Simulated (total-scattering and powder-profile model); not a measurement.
# A simulated diffractometer scan of Fe₅B₂Si

Fe₅B₂Si, tetragonal, space group I4/mcm (No. 140); a = 5.510 Å and c = 10.280 Å (computed by DFT). The scan is simulated, not measured: kinematic lines for Cu Kα₁ and Kα₂ radiation, an instrument's peak width, crystallites of 100 nm and a microstrain of 0.1 %, a background and counting noise; each point is the mean of eight steps.

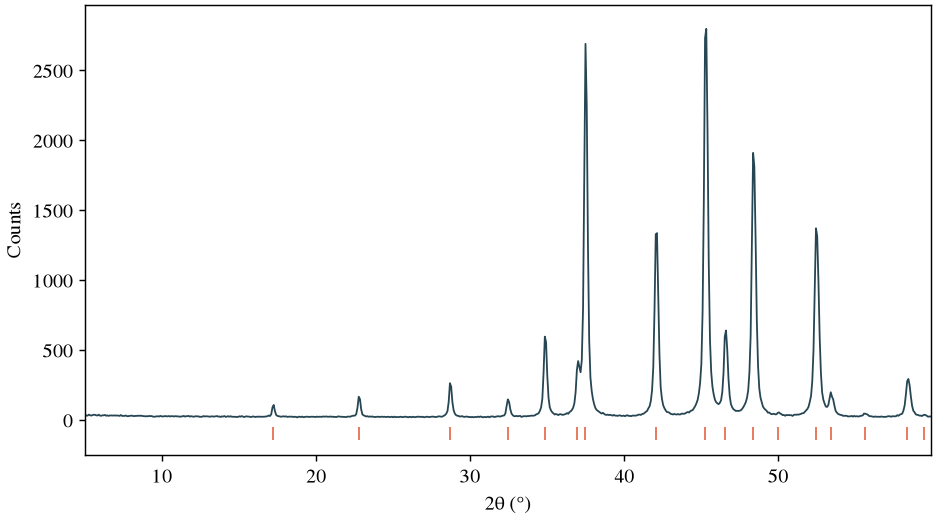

The ticks mark the lines that reach 0.4 % of the strongest; all 13 that reach 3 % of the strongest form maxima of their own. The highest peak, at 45.32°, is (213) with d = 2.000 Å. Kα₂ sets a second peak of half the height beside each line, 0.16° higher for (215) at 58.4°, where a line is 0.26° wide, so that the two merge.
